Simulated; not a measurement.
# Sc_C in C (Fd-3m), charge −1

One charge state (−1) of a substitutional impurity in C (Fd-3m), run in a cell of 128 host atoms with 1 C taken out and 1 Sc put in.

Program: an electronic-structure code. Level of theory: plane-wave PAW DFT, PBEsol; relaxation and single points of a defect supercell at fixed charge in a uniform background. Results are calculated unless marked as measured.

## (1) Starting point

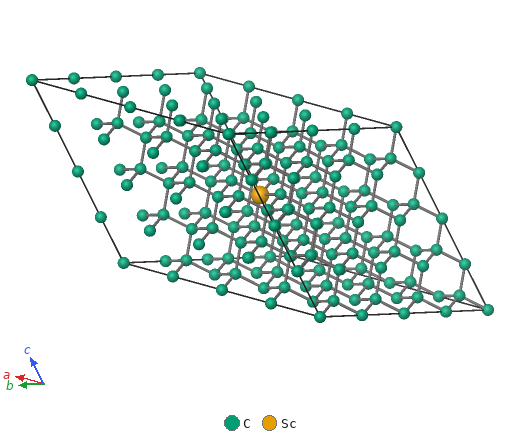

The starting structure, seen from a free direction (carbon teal, scandium orange). Bonds to atoms that aren't drawn are left out. Some periodic images of atoms are drawn too.

The cell holds 128 atoms: 127 C and 1 Sc. Cell: a = 10.052 Å, b = 10.052 Å, c = 10.052 Å, α = 60.0°, β = 60.0°, γ = 60.0°. It derives from C (space group Fd-3m). Nearest the centre at fractional (0.500, 0.500, 0.500): Sc85 at 0.00 Å, C86 at 1.54 Å, C54 at 1.54 Å, C78 at 1.54 Å, C84 at 1.54 Å, C53 at 2.51 Å, C55 at 2.51 Å, C83 at 2.51 Å. The cell carries charge −1.

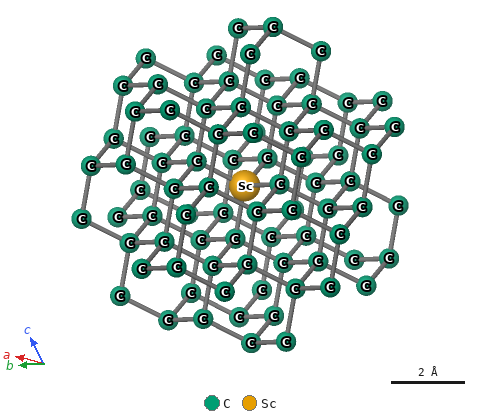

The atoms within 5 Å of the centre.

Known beforehand: the electronic dielectric constant, 5.87, and the static one, 5.87, from a response run on this crystal (DFPT, PBEsol) at that run's own cell.

The cell's shortest repeat is 10.1 Å.

The total moment is held at 2 μB.

## (2) Relaxation, PBEsol

Each atom starts 0.05 Å or so off its site in a random direction: a symmetric start keeps its symmetry, and would miss off-centre moves and Jahn–Teller distortions. Forces are taken at one point at (¼, ¼, ¼). The cell holds 1 electron more than the neutral one, with a uniform background that keeps it neutral on the whole. The moment is locked at 2 μB to get this spin state; other moments, where tried, are runs of their own.

The input, qm1_M2.relax/input.yaml:

```yaml
crystal:
  lattice:
    - [0.0, 7.10752372, 7.10752372]
    - [7.10752372, 0.0, 7.10752372]
    - [7.10752372, 7.10752372, 0.0]
  atoms:
    - { symbol: C, position: [0.0, 0.0, 0.0] }
    - { symbol: C, position: [0.0625, 0.0625, 0.0625] }
[... 19 atom lines left out ...]
    - { symbol: C, position: [0.0625, 0.5625, 0.5625] }
[... 1 atom line left out ...]
    - { symbol: C, position: [0.0625, 0.5625, 0.8125] }
[... 21 atom lines left out ...]
    - { symbol: C, position: [0.3125, 0.3125, 0.5625] }
    - { symbol: C, position: [0.25, 0.25, 0.75] }
    - { symbol: C, position: [0.3125, 0.3125, 0.8125] }
[... 3 atom lines left out ...]
    - { symbol: C, position: [0.3125, 0.5625, 0.3125] }
    - { symbol: C, position: [0.25, 0.5, 0.5] }
    - { symbol: C, position: [0.3125, 0.5625, 0.5625] }
    - { symbol: C, position: [0.25, 0.5, 0.75] }
    - { symbol: C, position: [0.3125, 0.5625, 0.8125] }
[... 2 atom lines left out ...]
    - { symbol: C, position: [0.25, 0.75, 0.25] }
    - { symbol: C, position: [0.3125, 0.8125, 0.3125] }
    - { symbol: C, position: [0.25, 0.75, 0.5] }
    - { symbol: C, position: [0.3125, 0.8125, 0.5625] }
    - { symbol: C, position: [0.25, 0.75, 0.75] }
[... 6 atom lines left out ...]
    - { symbol: C, position: [0.5625, 0.0625, 0.5625] }
[... 1 atom line left out ...]
    - { symbol: C, position: [0.5625, 0.0625, 0.8125] }
[... 3 atom lines left out ...]
    - { symbol: C, position: [0.5625, 0.3125, 0.3125] }
    - { symbol: C, position: [0.5, 0.25, 0.5] }
    - { symbol: C, position: [0.5625, 0.3125, 0.5625] }
    - { symbol: C, position: [0.5, 0.25, 0.75] }
    - { symbol: C, position: [0.5625, 0.3125, 0.8125] }
[... 1 atom line left out ...]
    - { symbol: C, position: [0.5625, 0.5625, 0.0625] }
    - { symbol: C, position: [0.5, 0.5, 0.25] }
    - { symbol: C, position: [0.5625, 0.5625, 0.3125] }
    - { symbol: Sc, position: [0.5, 0.5, 0.5] }
    - { symbol: C, position: [0.5625, 0.5625, 0.5625] }
    - { symbol: C, position: [0.5, 0.5, 0.75] }
    - { symbol: C, position: [0.5625, 0.5625, 0.8125] }
[... 1 atom line left out ...]
    - { symbol: C, position: [0.5625, 0.8125, 0.0625] }
    - { symbol: C, position: [0.5, 0.75, 0.25] }
    - { symbol: C, position: [0.5625, 0.8125, 0.3125] }
    - { symbol: C, position: [0.5, 0.75, 0.5] }
    - { symbol: C, position: [0.5625, 0.8125, 0.5625] }
[... 7 atom lines left out ...]
    - { symbol: C, position: [0.8125, 0.0625, 0.5625] }
[... 4 atom lines left out ...]
    - { symbol: C, position: [0.75, 0.25, 0.25] }
    - { symbol: C, position: [0.8125, 0.3125, 0.3125] }
    - { symbol: C, position: [0.75, 0.25, 0.5] }
    - { symbol: C, position: [0.8125, 0.3125, 0.5625] }
    - { symbol: C, position: [0.75, 0.25, 0.75] }
[... 2 atom lines left out ...]
    - { symbol: C, position: [0.8125, 0.5625, 0.0625] }
    - { symbol: C, position: [0.75, 0.5, 0.25] }
    - { symbol: C, position: [0.8125, 0.5625, 0.3125] }
    - { symbol: C, position: [0.75, 0.5, 0.5] }
[... 5 atom lines left out ...]
    - { symbol: C, position: [0.75, 0.75, 0.25] }
[... 4 atom lines left out ...]
    - { symbol: C, position: [0.8125, 0.8125, 0.8125] }
  host:
    repeats: [4, 4, 4]
    atoms:
      - { symbol: C, position: [0.0, 0.0, 0.0] }
      - { symbol: C, position: [0.25, 0.25, 0.25] }
total_charge: -1
basis:
  ecutwfc: 420
  xc_grid: 2
hamiltonian:
  xc: pbesol
  pseudopotentials: { kind: paw, paw: { folder: soft_1 }, xc_functional: pbe }
kpoints:
  mp_grid: { grid: [1, 1, 1], shift: [0.25, 0.25, 0.25] }
magnetization:
  spin_polarized: true
  initial_magnetization: 2
  spin_locking: { lock_magnetization: hard }
scf:
  occupations: { method: fixed }
  max_iter: 60
output:
  forces: true
  charged_corrections:
    epsilon: 5.87
    static_epsilon: 5.87
    defect_position: [0.5, 0.5, 0.5]
relax:
  f_tol: 0.02
  max_steps: 80
  random_displacement: { amplitude: 0.05, seed: 943 }
checkpoint:
  write: "../qm1_M2.relax.run"
  compress: false
  write_wavefunctions: true
  write_every: 100000
```

On the command line:

```sh
$ dft run input.yaml --threads 4 --pin off --max-ram 15073MiB --backend cpu --events-out ev --progress --plain --runs-dir out
```

Numbers of over 12 decimals in the logs are rounded to 6 here.

Log:

```text
[... repeated set-up lines and file paths are left out, and long positions are rounded to six places ...]
Engine: dft, aarch64-unknown-linux-gnu
Pseudopotentials: kind: paw
Pseudopotential: C, paw, valence charge 4, recommended cutoff 420 eV (normal), soft_1/C.paw
Pseudopotential: Sc, paw, valence charge 11, recommended cutoff 420 eV (normal), soft_1/Sc.paw
Functional definition: PBEsol
  exchange = pbesol_x
  correlation = pbesol_c
Crystal: 128 atoms, lattice volume = 718.100 Å³
Basis set: ecut = 420 eV, 14163 PW (Γ), exchange–correlation on 144×144×144 points (8 copies of the dense FFT grid, shifted against one another)
Bands: 389, of which v1, the nominal top of the filled ones, is band 260 counted from 1 (259 counted from 0)
Symmetry: 1 space group operations
k-points: 1
Non-local potential: C, projectors of the file, l = 0: 2, l = 1: 2, l = 2: 1
Non-local potential: Sc, projectors of the file, l = 0: 3, l = 1: 2, l = 2: 3, l = 3: 1
PAW form: soft (Blöchl's): semilocal exchange-correlation on the pseudo side does not see the compensation charge
PAW frozen core: C, regenerated for the run's functional, and the local potential with it (the file was generated under x = pbe(κ = 0.804, μ = 0.219515), c = pbe(β = 0.066725))
PAW frozen core: Sc, regenerated for the run's functional, and the local potential with it (the file was generated under x = pbe(κ = 0.804, μ = 0.219515), c = pbe(β = 0.066725))
PAW one-centre angular grid: C, 110 points (default); XC on 64 Gauss nodes
PAW one-centre angular grid: Sc, 590 points (default); XC on 64 Gauss nodes
Initial density: superposition of atomic densities (chi_scale 0.1, normalization cell, long waves kept (reshape's long-wave potential 0.28 eV rms))
Starting moments: Σ|m| = 2 μB on 128 of 128 sites
Initial wavefunctions: pseudopotential atomic-orbital guess
Functional: x = pbesol(κ = 0.804, μ = 0.123457), c = pbesol(β = 0.046)
SCF iter   1: F=—  HF=-33458.942102 eV  |F-HF|=—  |Δ(HF+E_count)|=         —  Δρ=8.75e-2 (↑8.75e-2 ↓8.68e-2)  dr2=4.05e2  dr2_m=2.16e-2  M=2.000 μB ∫|m|=2.000 μB  β_m=0.30  ethr=3.10e-3  ⟨swp⟩=4.0  Hψ=2620  notcnv=0  defer=250
preconditioner: auto → Resta (q_TF=auto, 2.585 Å⁻¹)  ε∞=4.4  [insulator: Δε(μ)=0.069 eV  Ē_g=17.027 eV  n_scr=180 (ndim 8)  ℏωp=31.4 eV  f_vac=0.000  ε∞_Penn≈4.4]
spin=Collinear: Resta preconditioning applied to the charge; magnetization (m = ρ↑ − ρ↓) channel mixes plain (no charge-response kernel on spin).
SCF iter   2: F=—  HF=-33407.565168 eV  |F-HF|=—  |Δ(HF+E_count)|=    5.14e1  Δρ=5.36e-2 (↑5.34e-2 ↓5.36e-2)  dr2=6.10e1  dr2_m=3.40e-1  M=2.000 μB ∫|m|=2.012 μB  β_m=0.37  ethr=3.10e-3  ⟨swp⟩=4.0  Hψ=1346  notcnv=0  defer=252
SCF iter   3: F=—  HF=-33393.013582 eV  |F-HF|=—  |Δ(HF+E_count)|=    1.46e1  Δρ=3.18e-2 (↑3.18e-2 ↓3.18e-2)  dr2=2.16e1  dr2_m=1.34e-1  M=2.000 μB ∫|m|=2.012 μB  β_m=0.57  ethr=3.10e-3  ⟨swp⟩=3.0  Hψ=1325  notcnv=0  defer=249
SCF iter   4: F=—  HF=-33385.194814 eV  |F-HF|=—  |Δ(HF+E_count)|=    7.82e0  Δρ=4.96e-3 (↑3.77e-3 ↓4.96e-3)  dr2=3.19e-1  dr2_m=1.84e-2  M=2.000 μB ∫|m|=2.045 μB  β_m=0.63  ethr=3.10e-3  ⟨swp⟩=2.5  Hψ=1319  notcnv=0  defer=248
SCF iter   5: F=—  HF=-33385.265307 eV  |F-HF|=—  |Δ(HF+E_count)|=   7.05e-2  Δρ=3.25e-3 (↑1.71e-3 ↓3.25e-3)  dr2=1.46e-1  dr2_m=9.75e-3  M=2.000 μB ∫|m|=2.050 μB  β_m=0.61  ethr=6.14e-5  ⟨swp⟩=3.0  Hψ=1193  notcnv=0  defer=254
SCF iter   6: F=—  HF=-33385.278137 eV  |F-HF|=—  |Δ(HF+E_count)|=   1.28e-2  Δρ=2.73e-3 (↑9.35e-4 ↓2.73e-3)  dr2=7.63e-2  dr2_m=1.03e-2  M=2.000 μB ∫|m|=2.054 μB  β_m=0.57  ethr=2.80e-5  ⟨swp⟩=3.0  Hψ=1063  notcnv=0  defer=254
SCF iter   7: F=—  HF=-33385.282078 eV  |F-HF|=—  |Δ(HF+E_count)|=   3.94e-3  Δρ=1.31e-3 (↑4.83e-4 ↓1.31e-3)  dr2=1.79e-2  dr2_m=2.33e-3  M=2.000 μB ∫|m|=2.054 μB  β_m=0.54  ethr=1.47e-5  ⟨swp⟩=2.5  Hψ=929  notcnv=0  defer=254
SCF iter   8: F=—  HF=-33385.282632 eV  |F-HF|=—  |Δ(HF+E_count)|=   5.53e-4  Δρ=6.48e-4 (↑1.46e-4 ↓6.48e-4)  dr2=3.42e-3  dr2_m=7.17e-4  M=2.000 μB ∫|m|=2.055 μB  β_m=0.77  ethr=3.44e-6  ⟨swp⟩=2.5  Hψ=836  notcnv=0  defer=254
SCF iter   9: F=—  HF=-33385.282030 eV  |F-HF|=—  |Δ(HF+E_count)|=   6.02e-4  Δρ=2.12e-4 (↑3.86e-5 ↓2.12e-4)  dr2=3.56e-4  dr2_m=8.43e-5  M=2.000 μB ∫|m|=2.055 μB  β_m=0.85  ethr=6.58e-7  ⟨swp⟩=2.5  Hψ=1180  notcnv=0  defer=249
SCF iter  10: F=—  HF=-33385.282029 eV  |F-HF|=—  |Δ(HF+E_count)|=   1.29e-6  Δρ=5.83e-5 (↑1.49e-5 ↓5.83e-5)  dr2=2.95e-5  dr2_m=6.61e-6  M=2.000 μB ∫|m|=2.055 μB  β_m=0.91  ethr=6.84e-8  ⟨swp⟩=2.5  Hψ=1054  notcnv=0  defer=251
SCF iter  11: F=—  HF=-33385.282028 eV  |F-HF|=—  |Δ(HF+E_count)|=   3.67e-7  Δρ=3.09e-5 (↑4.76e-6 ↓3.09e-5)  dr2=8.52e-6  dr2_m=1.65e-6  M=2.000 μB ∫|m|=2.055 μB  β_m=0.93  ethr=1.92e-9  ⟨swp⟩=4.0  Hψ=1833  notcnv=0
SCF iter  12: F=-33385.282027 eV  HF=-33385.282028 eV  |F-HF|=4.69e-7  |Δ(HF+E_count)|=   4.07e-7  Δρ=8.05e-6 (↑2.56e-6 ↓8.05e-6)  dr2=6.60e-7  dr2_m=1.13e-7  M=2.000 μB ∫|m|=2.056 μB  ethr=1.64e-9  ⟨swp⟩=3.5  Hψ=1829  notcnv=0
SCF 1 converged in 12 iterations: F = -33385.282027 eV  dr2 = 6.60e-7
  greatest PAW one-centre occupation: 0.998 electrons in one spin orbital (limit 2), on the Sc atom at site 84 (counted from 0), in its partial waves of l = 0
relax step   1: F+E_penalty+E_count = -33385.28202747 eV  Δ(F+E_penalty+E_count) = +0.000e0 eV  max|allowed force component| = 1.403e1 eV/Å  Δτ_max = 0.0000 Å  (12 SCF iters, dr2 threshold 1.00e-5 eV, accepted)
[... the SCF cycles and remarks between the steps are left out from here to the last step ...]
relax step   2: F+E_penalty+E_count = -33399.44350120 eV  Δ(F+E_penalty+E_count) = -1.416e1 eV  max|allowed force component| = 7.597e0 eV/Å  Δτ_max = 0.1798 Å  (8 SCF iters, dr2 threshold 1.00e-4 eV, accepted)
relax step   3: F+E_penalty+E_count = -33404.42663592 eV  Δ(F+E_penalty+E_count) = -4.983e0 eV  max|allowed force component| = 2.005e0 eV/Å  Δτ_max = 0.1971 Å  (8 SCF iters, dr2 threshold 1.00e-4 eV, accepted)
relax step   4: F+E_penalty+E_count = -33404.70822522 eV  Δ(F+E_penalty+E_count) = -2.816e-1 eV  max|allowed force component| = 1.465e0 eV/Å  Δτ_max = 0.2000 Å  (8 SCF iters, dr2 threshold 1.00e-4 eV, accepted)
relax step   5: F+E_penalty+E_count = -33404.84548248 eV  Δ(F+E_penalty+E_count) = -1.373e-1 eV  max|allowed force component| = 2.942e-1 eV/Å  Δτ_max = 0.0686 Å  (7 SCF iters, dr2 threshold 1.00e-4 eV, accepted)
relax step   6: F+E_penalty+E_count = -33404.75151996 eV  Δ(F+E_penalty+E_count) = +9.396e-2 eV  max|allowed force component| = 1.113e0 eV/Å  Δτ_max = 0.2000 Å  (8 SCF iters, dr2 threshold 5.41e-6 eV, rejected (line search))
relax step   7: F+E_penalty+E_count = -33404.89277887 eV  Δ(F+E_penalty+E_count) = -4.730e-2 eV  max|allowed force component| = 2.094e-1 eV/Å  Δτ_max = 0.0748 Å  (9 SCF iters, accepted)
relax step   8: F+E_penalty+E_count = -33404.87237637 eV  Δ(F+E_penalty+E_count) = +2.040e-2 eV  max|allowed force component| = 7.063e-1 eV/Å  Δτ_max = 0.0983 Å  (8 SCF iters, dr2 threshold 2.74e-6 eV, rejected (line search))
relax step   9: F+E_penalty+E_count = -33404.89949310 eV  Δ(F+E_penalty+E_count) = -6.714e-3 eV  max|allowed force component| = 1.708e-1 eV/Å  Δτ_max = 0.0366 Å  (9 SCF iters, accepted)
relax step  10: F+E_penalty+E_count = -33404.90242005 eV  Δ(F+E_penalty+E_count) = -2.927e-3 eV  max|allowed force component| = 6.549e-2 eV/Å  Δτ_max = 0.0060 Å  (6 SCF iters, dr2 threshold 1.48e-5 eV, accepted)
relax step  11: F+E_penalty+E_count = -33404.90280261 eV  Δ(F+E_penalty+E_count) = -3.826e-4 eV  max|allowed force component| = 6.841e-2 eV/Å  Δτ_max = 0.0061 Å  (7 SCF iters, dr2 threshold 6.30e-7 eV, accepted)
relax step  12: F+E_penalty+E_count = -33404.90300638 eV  Δ(F+E_penalty+E_count) = -2.038e-4 eV  max|allowed force component| = 1.574e-2 eV/Å  Δτ_max = 0.0021 Å  (6 SCF iters, dr2 threshold 6.88e-7 eV, accepted)
iter 1 solved again at ethr=1.50e-12 eV; its pass at ethr=3.10e-3 eV (dr2=7.78e-9 eV) is discarded
SCF iter   1: F=—  HF=-33404.903006 eV  |F-HF|=—  |Δ(HF+E_count)|=         —  Δρ=9.02e-7 (↑9.02e-7 ↓4.85e-7)  dr2=7.76e-9  dr2_m=9.11e-10  M=2.000 μB ∫|m|=2.082 μB  β_m=0.30  ethr=1.50e-12  ⟨swp⟩=2.0  Hψ=2038  notcnv=0  defer=245
SCF iter   2: F=-33404.903006 eV  HF=-33404.903006 eV  |F-HF|=2.47e-10  |Δ(HF+E_count)|=  2.26e-10  Δρ=6.84e-7 (↑6.84e-7 ↓3.71e-7)  dr2=3.89e-9  dr2_m=6.42e-10  M=2.000 μB ∫|m|=2.082 μB  ethr=1.49e-12  ⟨swp⟩=2.0  Hψ=1306  notcnv=0
SCF 13 converged in 2 iterations: F = -33404.903006 eV  dr2 = 3.89e-9
relax step  13: F+E_penalty+E_count = -33404.90300639 eV  Δ(F+E_penalty+E_count) = -1.550e-9 eV  max|allowed force component| = 1.578e-2 eV/Å  Δτ_max = 0.0000 Å  (2 SCF iters, accepted)
NSCF: frozen V_eff on 1 k-points
the band table was solved once a step of the walk had ended and its energy, with any forces and stress, was formed, with the checks that follow a solve (3666 applications of the Hamiltonian). They found nothing against the state; [...]
SCF converged after 2 iterations
Magnetization: 2.0000 μB (261.0000 up, 259.0000 down)
Absolute magnetization: 2.0848 μB (∫|ρ↑−ρ↓|, with the PAW one-centre terms)
Spin contamination: 0.0032 ħ² per cell (⟨S²⟩ above its minimum at these occupations)
Per-site moments (μB) at R_I (Å): [(7.076461718274903e-5, 0.634413), (0.000964027, 0.633972), (0.000376669, 0.633496), [... 125 left out ...]
Free energy (F): -33404.903006 eV
Harris-Foulkes:  -33404.903006 eV  (|F-HF|=2.47e-10)
Internal energy: -33404.903006 eV  (E = F + TS)
E sigma→0 (E₀):  -33404.903006 eV
Fermi energy:    16.756748 (↑ 17.876091, ↓ 14.696888) eV
--- Per-component energies (eV) ---
  E_band       = 2299.118736
  E_kinetic    = 11745.471752
  E_local      = -7610.161806  (includes V_loc(G=0)·N_el)
  E_nonlocal   = 3074.275842
  E_hartree    = 1938.659247
  E_xc         = -6142.943050
  E_vxc        = -7612.377100  (∫ρ·V_xc dr)
  E_paw        = -13178.090531  (= ΣΔE_a)
  E_vpaw       = -1175.411169  (= ΣTr[D̂ρ^β])
  E_aug_tail   = 0.002639  (compensation charges beyond the density's cutoff)
  E_ewald      = -23234.925887
  E_core_change = 2.808787  (= ΣΔE_core)
  E_smearing   = -0.000000  (= −TS)
  E_closure    = -0.000000  (closes the sum)
  E_deformation_potential = -22.210637  (in the stress; not in F)
  Σ components = -33404.903006   (vs F -33404.903006, Δ=0.00e0)
--- Forces (eV/Å), atoms counted from 1 ---
  atom   1  C     -0.00064648    -0.00072838    -0.00003687
  atom   2  C      0.00078211     0.00103210     0.00141479
  [... 50 atoms left out ...]
  atom  53  C     -0.00261360    -0.00061575     0.00018694
  atom  54  C     -0.00683196     0.00703078     0.00748502
  atom  55  C     -0.00048310    -0.00025601     0.00152084
  [... 5 atoms left out ...]
  atom  61  C      0.00183029    -0.00252856    -0.00127038
  [... 16 atoms left out ...]
  atom  78  C     -0.00065660     0.00721458    -0.00484167
  atom  79  C      0.00119832     0.00219692     0.00299901
  [... 4 atoms left out ...]
  atom  84  C     -0.00672342    -0.01070481     0.00616489
  atom  85  Sc     0.01578054     0.00130542    -0.00995031
  atom  86  C     -0.00152047     0.00071410    -0.00309719
  atom  87  C     -0.00256711     0.00291349     0.00080299
  [... 41 atoms left out ...]
  max |Σ_I F_I| component: 2.06e-5 eV/Å
--- Charged-cell corrections in eV (Makov–Payne, q = -1.000 e, ε = 5.870) ---
  F (periodic)     = -33404.903006  (uncorrected; the corrections below are reported, never added to it)
  E_corr1          = +0.395605  (monopole, q²α_M/2εL)
  F Makov-Payne    = -33404.507401  (F + E_corr1; no measured alignment; for a localised charge, not one spread in a band: unchecked)
  no potential alignment in this run, which stands beside a crystal: run the host's input off dft write-host-input, and read the two finished runs by dft place-levels (neither reads a slab, a wire or a sheet, whose cell leaves a vacuum)
--- Band table (eV) ---
  k-point 0 ↑: bands = ["-31.5657", "-11.5537", "-10.9550", "-10.8172", [... 381 left out ...] "24.5543", "24.5945", "24.6375", "24.6624"]
  k-point 0 ↓: bands = ["-31.1792", "-11.2400", "-10.4563", "-10.4343", [... 381 left out ...] "24.5760", "24.6148", "24.6589", "24.6790"]
--- Relaxed structure (13 steps of the walk, 11 accepted, 0 SCFs on fresh bases) ---
  F+E_penalty+E_count = -33404.90300639 eV   max|allowed force component| = 1.578e-2 eV/Å
  atoms:
    - { symbol: C, position: [0.000392, -0.000290, 0.000329] }
    - { symbol: C, position: [0.063066, 0.061984, 0.063002] }
    [... 50 atoms left out ...]
    - { symbol: C, position: [0.242783, 0.499715, 0.504455] }
    - { symbol: C, position: [0.254627, 0.579247, 0.588432] }
    - { symbol: C, position: [0.242649, 0.499693, 0.758309] }
    [... 5 atoms left out ...]
    - { symbol: C, position: [0.243165, 0.753243, 0.504031] }
    [... 16 atoms left out ...]
    - { symbol: C, position: [0.572466, 0.286572, 0.572374] }
    - { symbol: C, position: [0.501321, 0.246804, 0.751423] }
    [... 4 atoms left out ...]
    - { symbol: C, position: [0.588494, 0.579194, 0.254696] }
    - { symbol: Sc, position: [0.474615, 0.522637, 0.474588] }
    - { symbol: C, position: [0.571397, 0.568451, 0.571289] }
    - { symbol: C, position: [0.501384, 0.500695, 0.750839] }
    [... 41 atoms left out ...]
```

The job ended after 6.8 min (4 threads of Arm Neoverse V2, shared host; peak memory 3.4 GiB; 27 min of CPU time).

(Part 1 of 2 ends here.)

[Logs are printed without paths, hosts, clocks, repeated set-up lines and the standing remarks that a program may print on its own settings, such as how far it seeks lower states.]

[Hosts, paths, dates, database ids (printed as entryN), source tags and the programs' standing remarks are cut or masked in the printed files.]

[A defect's name tells the site on which it was built; relaxed atoms can leave that site.]

[For some hosts the program warned that the k-mesh of the response run may be too coarse for force constants and the static dielectric constant; such warnings are not shown here.]
